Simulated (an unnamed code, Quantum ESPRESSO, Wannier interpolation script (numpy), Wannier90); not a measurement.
# Spin Hall response of MgPd, part 2 of 3

Wanted: a Wannier model of MgPd with spin–orbit coupling and its spin Hall conductivity.

Quantum ESPRESSO and Wannier90; PBE, plane waves, spinors with spin–orbit coupling; Wannier interpolation.

So far. Step 2 (The state with spin–orbit coupling): The run, held to time reversal, converged; its Fermi energy lies at 13.89 eV on this program's zero. Step 6 (Another try): The number of functions must equal the number of projections that were written, unless a subset of them is selected.

In doubt: a PseudoDojo file used here is known to give poor structures and forces, which bears on pressures, cells, forces and phonons.

### 7. Wannier90

Level of this step: PBE plane-wave DFT on spinors with spin-orbit coupling, PseudoDojo norm-conserving fully relativistic potentials; Wannier functions (Wannier90).

Wannier90 first disentangles the subspace, then fixes the gauge.

Contents of w.win:

```
num_wann = 26
num_bands = 54
exclude_bands = 1-16
dis_win_max = 45.9
dis_froz_max = 16.89
dis_num_iter = 200
dis_conv_tol = 1e-7
dis_mix_ratio = 0.8
num_iter = 200
conv_tol = 1e-6
conv_window = 4
num_print_cycles = 50
guiding_centres = true
spinors = true
spn_formatted = true
write_u_matrices = true
begin projections
f=0.000000,0.000000,0.000000:s;p
f=0.500000,0.500000,0.500000:s;p;d
end projections
begin unit_cell_cart
ang
 3.16000000 0.00000000 0.00000000
 0.00000000 3.16000000 0.00000000
 0.00000000 0.00000000 3.16000000
end unit_cell_cart
begin atoms_frac
Mg 0.00000000 0.00000000 0.00000000
Pd 0.50000000 0.50000000 0.50000000
end atoms_frac
mp_grid = 4 4 4
begin kpoints
 0.0000000000 0.0000000000 0.0000000000
 0.0000000000 0.0000000000 0.2500000000
 0.0000000000 0.0000000000 0.5000000000
 ... (the rest of the uniform mesh)
end kpoints
```

The run is started by

```
> OMP_NUM_THREADS=1 mpirun -n 4 wannier90.x w > wannier90.out
```

Output:

```text
[excerpt: banners, tables of k-points and intermediate centres left out]
                                    SYSTEM
                                    ------
                              Lattice Vectors (Ang)
                    a_1     3.160000   0.000000   0.000000
                    a_2     0.000000   3.160000   0.000000
                    a_3     0.000000   0.000000   3.160000
                   Unit Cell Volume:      31.55450  (Ang^3)
                        Reciprocal-Space Vectors (Ang^-1)
                    b_1     1.988350   0.000000   0.000000
                    b_2     0.000000   1.988350   0.000000
                    b_3     0.000000   0.000000   1.988350
 *----------------------------------------------------------------------------*
 |   Site       Fractional Coordinate          Cartesian Coordinate (Ang)     |
 +----------------------------------------------------------------------------+
 | mg   1   0.00000   0.00000   0.00000   |    0.00000   0.00000   0.00000    |
 | pd   1   0.50000   0.50000   0.50000   |    1.58000   1.58000   1.58000    |
 *----------------------------------------------------------------------------*
                                ------------
                                K-POINT GRID
                                ------------
             Grid size =  4 x  4 x  4      Total points =   64
 *---------------------------------- MAIN ------------------------------------*
 |  Number of Wannier Functions               :                26             |
 |  Number of Objective Wannier Functions     :                26             |
 |  Number of input Bloch states              :                54             |
[... cut ...]
[... further iterations ...]
 Initial State
[... further iterations ...]
    100    -0.129E-01     0.1010097105       30.0630571533       2.35  <-- CONV
    150    -0.503E-04     0.0063955863       29.9390518795       3.09  <-- CONV
    200    -0.643E-05     0.0020407407       29.9379183817       3.83  <-- CONV
 Final State
  WF centre and spread    1  (  0.496513, -0.271450, -0.262905 )     1.45734803
  WF centre and spread    2  ( -0.348335, -0.358015,  0.374718 )     1.45439004
  WF centre and spread    3  (  0.016137, -0.088046,  0.615158 )     1.46934136
  WF centre and spread    4  ( -0.121627, -0.119488, -0.598913 )     1.46597244
  WF centre and spread    5  ( -0.536106, -0.226845, -0.223941 )     1.45950280
  WF centre and spread    6  (  0.605888, -0.102827,  0.098525 )     1.46720921
  WF centre and spread    7  (  0.019263,  0.613259, -0.100745 )     1.46890030
  WF centre and spread    8  ( -0.111968,  0.603446,  0.104104 )     1.46672395
  WF centre and spread    9  (  0.852256,  1.583039,  1.579923 )     1.15918055
  WF centre and spread   10  (  0.853181,  1.584216,  1.582922 )     1.15527712
  WF centre and spread   11  (  1.579688,  1.579099,  0.853201 )     1.15475511
  WF centre and spread   12  (  1.577062,  1.580746,  0.851604 )     1.16148171
  WF centre and spread   13  (  2.307503,  1.576246,  1.579231 )     1.15796460
  WF centre and spread   14  (  2.308440,  1.575538,  1.577860 )     1.16181741
  WF centre and spread   15  (  1.576611,  0.853184,  1.580397 )     1.15486781
  WF centre and spread   16  (  1.575320,  0.853048,  1.579269 )     1.15542354
  WF centre and spread   17  (  1.580409,  1.580324,  2.308528 )     1.16218149
  WF centre and spread   18  (  1.582181,  1.578570,  2.306889 )     1.15553151
  WF centre and spread   19  (  1.579986,  1.580007,  1.580192 )     0.72104535
  WF centre and spread   20  (  1.580195,  1.580006,  1.579746 )     0.72105874
  WF centre and spread   21  (  1.579998,  1.580081,  1.580049 )     0.72108237
  WF centre and spread   22  (  1.580009,  1.580161,  1.579801 )     0.72105969
  WF centre and spread   23  (  1.583429,  2.308482,  1.579061 )     1.16209885
  WF centre and spread   24  (  1.583923,  2.308307,  1.581446 )     1.16159757
  WF centre and spread   25  (  1.580022,  1.580117,  1.580011 )     0.72104467
  WF centre and spread   26  (  1.580203,  1.579887,  1.579994 )     0.72106217
  Sum of centres and spreads ( 28.460180, 28.491094, 28.446127 )    29.93791838
         Spreads (Ang^2)       Omega I      =    23.261330907
        ================       Omega D      =     0.012698517
                               Omega OD     =     6.663888958
    Final Spread (Ang^2)       Omega Total  =    29.937918382
 Writing checkpoint file w.chk... done
 *---------------------------------------------------------------------------*
 |                               PLOTTING                                    |
 *---------------------------------------------------------------------------*
 *===========================================================================*
 *===========================================================================*
 All done: wannier90 exiting
```

Read from the output:

| Item | Value |
| --- | --- |
| gauge-invariant spread | 23.26 Å² |
| diagonal spread | 0.01270 Å² |
| off-diagonal spread | 6.664 Å² |
| total spread | 29.94 Å² |

### 8. Check of the interpolation

Before any sum the model is held against the path.

Contents of w.win:

```
(the same file with)
geninterp = true
```

The run is started by

```
> OMP_NUM_THREADS=1 postw90.x w > geninterp.out
```

Output:

```text
[excerpt: banners, tables of k-points and intermediate centres left out]
                                    SYSTEM
                                    ------
                              Lattice Vectors (Ang)
                    a_1     3.160000   0.000000   0.000000
                    a_2     0.000000   3.160000   0.000000
                    a_3     0.000000   0.000000   3.160000
                   Unit Cell Volume:      31.55450  (Ang^3)
                        Reciprocal-Space Vectors (Ang^-1)
                    b_1     1.988350   0.000000   0.000000
                    b_2     0.000000   1.988350   0.000000
                    b_3     0.000000   0.000000   1.988350
 *----------------------------------------------------------------------------*
 |   Site       Fractional Coordinate          Cartesian Coordinate (Ang)     |
 +----------------------------------------------------------------------------+
 | mg   1   0.00000   0.00000   0.00000   |    0.00000   0.00000   0.00000    |
 | pd   1   0.50000   0.50000   0.50000   |    1.58000   1.58000   1.58000    |
 *----------------------------------------------------------------------------*
 *-------------------------------- POSTW90 -----------------------------------*
 |  Number of Wannier Functions               :                26             |
 |  Number of electrons per state             :                 1             |
 |  Scissor shift applied to conduction bands :             0.000             |
 |  Number of valence bands                   :       not defined             |
 |  Fermi energy (eV)                         :             0.000             |
 |  Output verbosity (1=low, 5=high)          :                 1             |
 |  Timing Level (1=low, 5=high)              :                 1             |
[... cut ...]
 |  Global interpolation k-points defined     :                 F             |
 *----------------------------------------------------------------------------*
 *----------------------------------------------------------------------------*
 *------------------------Generic Band Interpolation--------------------------*
 |  Compute Properties at given k-points      :                 T             |
 |  Calculate band gradients                  :                 F             |
 |  Write data into a single file             :                 T             |
 *----------------------------------------------------------------------------*
 *---------------------------------- K-MESH ----------------------------------*
 +----------------------------------------------------------------------------+
 |                    Distance to Nearest-Neighbour Shells                    |
 |                    ------------------------------------                    |
 |          Shell             Distance (Ang^-1)          Multiplicity         |
 |          -----             -----------------          ------------         |
 +----------------------------------------------------------------------------+
 | The b-vectors are chosen automatically                                     |
 | The following shells are used:                       1                     |
 +----------------------------------------------------------------------------+
 |                        Shell   # Nearest-Neighbours                        |
 |                        -----   --------------------                        |
 |                          1               6                                 |
 +----------------------------------------------------------------------------+
 | Completeness relation is fully satisfied [Eq. (B1), PRB 56, 12847 (1997)]  |
 +----------------------------------------------------------------------------+
 |                  b_k Vectors (Ang^-1) and Weights (Ang^2)                  |
 |                  ----------------------------------------                  |
 |            No.         b_k(x)      b_k(y)      b_k(z)        w_b           |
 |            ---        --------------------------------     --------        |
 +----------------------------------------------------------------------------+
 |                           b_k Directions (Ang^-1)                          |
 |                           -----------------------                          |
 |            No.           x           y           z                         |
 |            ---        --------------------------------                     |
 +----------------------------------------------------------------------------+
 Reading restart information from file w.chk :
 written on   at 23:56:40 ... done
 *---------------------------------------------------------------------------*
 |                      Generic Band Interpolation routines                  |
 *---------------------------------------------------------------------------*
 |                                All done.                                  |
 *---------------------------------------------------------------------------*
 *===========================================================================*
 *===========================================================================*
 All done: postw90 exiting
```

Wannier model against the run's bands. The electronic bands at the labelled points (eV, zero at the Fermi level; # counts the bands kept):

| point | #9 | #10 | #11 | #12 | #13 | #14 | #15 | #16 |
| --- | --- | --- | --- | --- | --- | --- | --- | --- |
| Γ | -2.37 | -2.37 | -2.10 | -2.10 | 6.61 | 6.61 | 6.94 | 6.94 |
| X | -2.97 | -2.97 | -2.16 | -2.16 | -0.51 | -0.51 | 13.40 | 13.40 |
| M | -1.57 | -1.57 | -0.58 | -0.58 | -0.39 | -0.39 | 2.45 | 2.45 |
| Γ | -2.37 | -2.37 | -2.10 | -2.10 | 6.61 | 6.61 | 6.94 | 6.94 |
| R | -1.53 | -1.53 | 2.92 | 2.92 | 3.70 | 3.70 | 3.70 | 3.70 |
| X | -2.97 | -2.97 | -2.16 | -2.16 | -0.51 | -0.51 | 13.40 | 13.40 |

The same for DFT:

| point | #9 | #10 | #11 | #12 | #13 | #14 | #15 | #16 |
| --- | --- | --- | --- | --- | --- | --- | --- | --- |
| Γ | -2.37 | -2.37 | -2.10 | -2.10 | 6.61 | 6.61 | 6.94 | 6.94 |
| X | -2.97 | -2.97 | -2.16 | -2.16 | -0.51 | -0.51 | 8.36 | 8.36 |
| M | -1.57 | -1.57 | -0.58 | -0.58 | -0.39 | -0.39 | 2.45 | 2.45 |
| Γ | -2.37 | -2.37 | -2.10 | -2.10 | 6.61 | 6.61 | 6.94 | 6.94 |
| R | -1.53 | -1.53 | 2.92 | 2.92 | 3.37 | 3.37 | 3.37 | 3.37 |
| X | -2.97 | -2.97 | -2.16 | -2.16 | -0.51 | -0.51 | 8.36 | 8.36 |

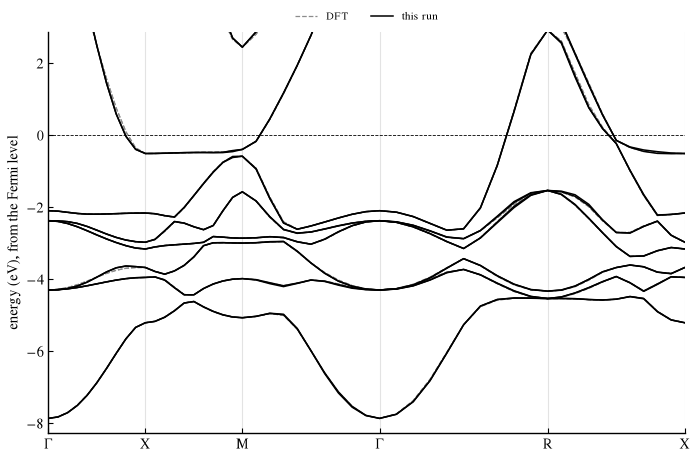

Electronic bands along the path; dashed: DFT.

Read from the output:

```yaml
miss_along_the_path_near_the_fermi_energy_r_m_s: 0.0416 eV
miss_along_the_path_near_the_fermi_energy_largest: 0.1658 eV
```

### 9. Berry-phase sums

The spin Berry curvature peaks sharply where spin–orbit coupling splits states near the Fermi energy, so the sum is repeated on finer meshes, and a temperature smooths the occupation step.

A script takes Wannier90's subspace and gauge as they are, with no iterations of its own, and reads the exact spin matrices. Pairs of states closer than 0.02 eV are damped in the spin and orbital sums (the key broadening serves the optics alone). Meshes are rounded to multiples of the Wannier mesh, and the results are averaged over the point group, which imposes its zeros and equalities. 

Contents of berry.in:

```
seed = w
model = wannier90
reduce_mesh = true
fermi_energy = 13.89460
temperature = 300
threads = 4
electrons = 12
meshes = 32 32 32  68 68 68  100 100 100
outer_window = 5.83 45.9
frozen_window = 5.83 16.89
broadening = 0.05
```

The run is started by

```
> python berry.py berry.in
```

Output:

```text
Wannier interpolation of Berry-phase quantities

 bands 54, functions 26, k-points 64 (4 4 4), neighbours 6
 states in the outer window: 46 to 48; frozen: 12 to 16
 subspace: Omega_I = 23.2613 A^2 [...]; least singular value of the projections 2.42e-01; [...]; share on the trial orbitals 0.9878
 total spread 29.9379 A^2
   n      centre (A)                     spread (A^2)
   1    0.4965   -0.2714   -0.2629     1.4573
   2   -0.3483   -0.3580    0.3747     1.4544
   3    0.0161   -0.0880    0.6152     1.4693
   4   -0.1216   -0.1195   -0.5989     1.4660
   5   -0.5361   -0.2268   -0.2239     1.4595
   6    0.6059   -0.1028    0.0985     1.4672
[...]
sums are averaged over 96 operations of the point group (48 with time reversal)
 Fermi level of the model for 12 electrons at 300 K: 13.6885 eV (-206 meV from the typed one)
 model ready after 4 s

 anomalous Hall conductivity at the Fermi level (S/cm)
   mesh            T = 0: yz          zx          xy    |  T: yz          zx          xy       seconds   points summed
   32   32   32          0.0         0.0         0.0  |         0.0         0.0         0.0      14.2     32768
   68   68   68          0.0         0.0         0.0  |         0.0         0.0         0.0       4.8     10560
  100  100  100          0.0         0.0         0.0  |         0.0         0.0         0.0      12.5     29120
 mesh 32 32 32: spin Hall z:xy x:yz y:zx     128.8     128.8     128.8; orbital     396.9     396.9     396.9; Nernst   0.000   0.000   0.000
 mesh 68 68 68: spin Hall z:xy x:yz y:zx     171.9     171.9     171.9; orbital     593.5     593.5     593.5; Nernst   0.000   0.000   0.000
 mesh 100 100 100: spin Hall z:xy x:yz y:zx     145.1     145.1     145.1; orbital     450.8     450.8     450.8; Nernst   0.000   0.000   0.000
 largest part removed by the averaging on the shifted mesh 32 32 32 (noise of model and mesh): ahc 7, shc 34, ohc 397

 at the Fermi level, T = 300 K: states below 12.000, density of states 0.863 /eV a cell
[...]
plasma energies xx yy zz (eV):    7.271    7.271    7.271
[...]
spin Hall conductivity ((hbar/e) S/cm); rows current, columns field
   x         0.0        0.0        0.0
             0.0        0.0      145.1
             0.0     -145.1        0.0
   y         0.0        0.0     -145.1
             0.0        0.0        0.0
           145.1        0.0        0.0
   z         0.0      145.1        0.0
          -145.1        0.0        0.0
             0.0        0.0        0.0
 orbital (atom-centred) Hall conductivity ((hbar/e) S/cm); rows current, columns field
   x         0.0        0.0        0.0
             0.0        0.0      450.8
             0.0     -450.8        0.0
   y         0.0        0.0     -450.8
             0.0        0.0        0.0
           450.8        0.0        0.0
   z         0.0      450.8        0.0
          -450.8        0.0        0.0
             0.0        0.0        0.0
[...]
done after 36 s
```

It took 36 s on 4 threads; peak memory 0.21 GiB; 2.3 min of CPU time.

Counting electrons on the dense mesh moves the Fermi energy by -206 meV from the typed one; the mesh and smearing of the self-consistent run and the miss of the model all enter. All sums of the script use the moved value.

The model follows the run's bands within 1.5 eV of the Fermi energy to 42 meV r.m.s. and 166 meV at worst, inside the 50 and 400 meV that were set as limits.

On the meshes from coarse to fine the spin Hall component z:xy at 300 K reads 129, 172 and 145 (hbar/e) S/cm. The last step changes it by about 18 %, so the sum is not converged.

T = 300 K, mesh [100, 100, 100]. Spin Hall conductivity, z:xy = x:yz = y:zx against shift of the Fermi energy, zero at the neutral filling:

| shift of the Fermi energy (eV) | spin Hall conductivity, z:xy = x:yz = y:zx ((hbar/e) S/cm) |
| --- | --- |
| -1.4 | 161 |
| -1.2 | 168 |
| -1.0 | 150 |
| -0.8 | 133 |
| -0.6 | 109 |
| -0.4 | 37.5 |
| -0.2 | 7.8 |
| 0.0 | 145 |
| 0.2 | 238 |
| 0.4 | 171 |
| 0.6 | 164 |
| 0.8 | 157 |
| 1.0 | 148 |
| 1.2 | 137 |
| 1.4 | 126 |

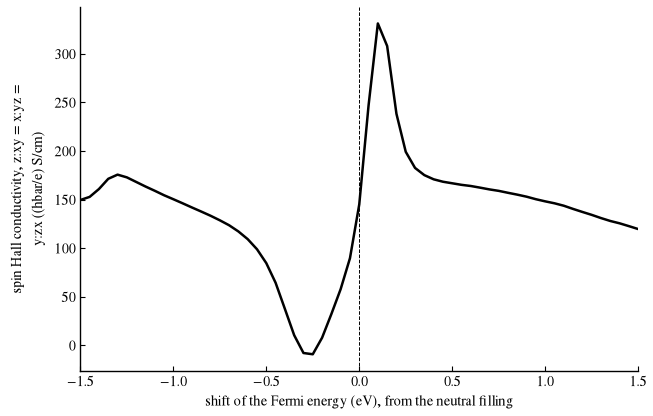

Spin Hall conductivity, z:xy = x:yz = y:zx against shift of the Fermi energy.

[end of part 2 of 3]

[Logs and program files are shortened in this print: banners, set-up blocks, solver, clock and traceback lines can be left out without a mark of their own.]

[Logs are printed without paths, hosts, clocks, repeated set-up lines and the standing remarks that a program may print on its own settings, such as how far it seeks lower states.]

[Hosts, paths, dates, database ids (printed as entryN), source tags and the programs' standing remarks are cut or masked in the printed files.]

[Where a cell is said to come from a database of computed structures, the database is the Materials Project.]

[Lattice constants of own cells that a recipe calls measured were typed without a cited source.]

[This study's Quantum ESPRESSO runs used version 7.5.]
